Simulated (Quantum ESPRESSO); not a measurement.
# Phonons of ZrN

ZrN (space group Fm3̄m, No. 225), a = 4.526 Å. Frequencies computed with LDA in Quantum ESPRESSO from force constants that density-functional perturbation theory gave on 3 × 3 × 3 wavevectors (a plane-wave cutoff of 1143 eV and 9 × 9 × 9 k-points). Acoustic and optical branches have colours of their own.

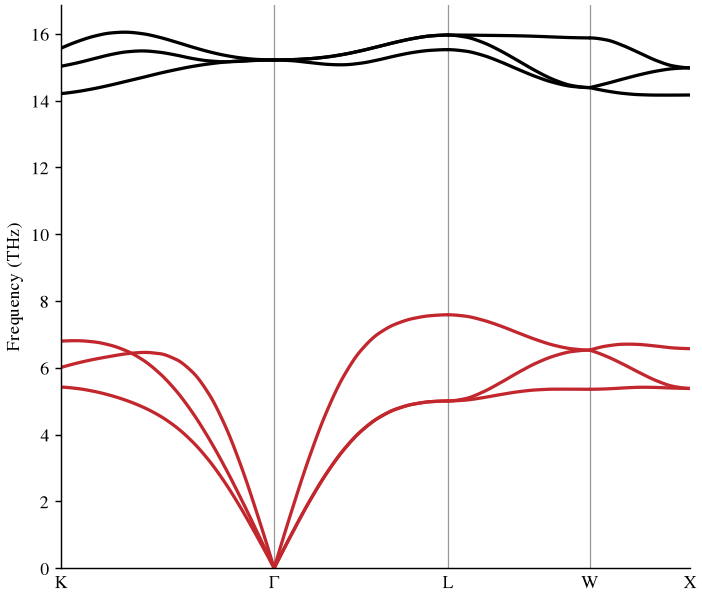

## Exercises

1. Which of the acoustic branches coincide along a line from Γ?
2. What is the highest frequency on the path, in THz and in meV?
3. What do the slopes of the acoustic branches at Γ tell?
4. How many atoms does the primitive cell hold, judging by the number of branches?

## Answers

1. Along Γ–L, for example, the two lowest branches coincide: they are the transverse acoustic pair, which reaches 5.01 THz at L.
2. 16.05 THz, which is 66.4 meV.
3. Next to Γ, towards K, the slopes of the three acoustic branches are 5.0, 5.8 and 8.7 km/s; these are the speeds of sound in that direction.
4. Two: there are 6 branches, three for each atom.

Wall times in the study that this comes from, which may hold more runs than are used here (LDA, ZrN, 2 atoms, k-mesh 9×9×9, cutoff 1142.9 eV), all on 8 MPI ranks of Arm Neoverse N1, shared host:

| program | run | q-mesh | wall time |
| --- | --- | --- | --- |
| Quantum ESPRESSO's pw.x | SCF | – | 6.9 s |
| Quantum ESPRESSO's ph.x | phonons by linear response | 3×3×3 | 12 min |
| Quantum ESPRESSO's epw.x | Wannier functions and couplings on the coarse meshes | 3×3×3 | 36 min |

Each time is that of one step. Some steps read the files of earlier runs, which need not all be listed here.

[This study's Quantum ESPRESSO runs used version 7.5.]
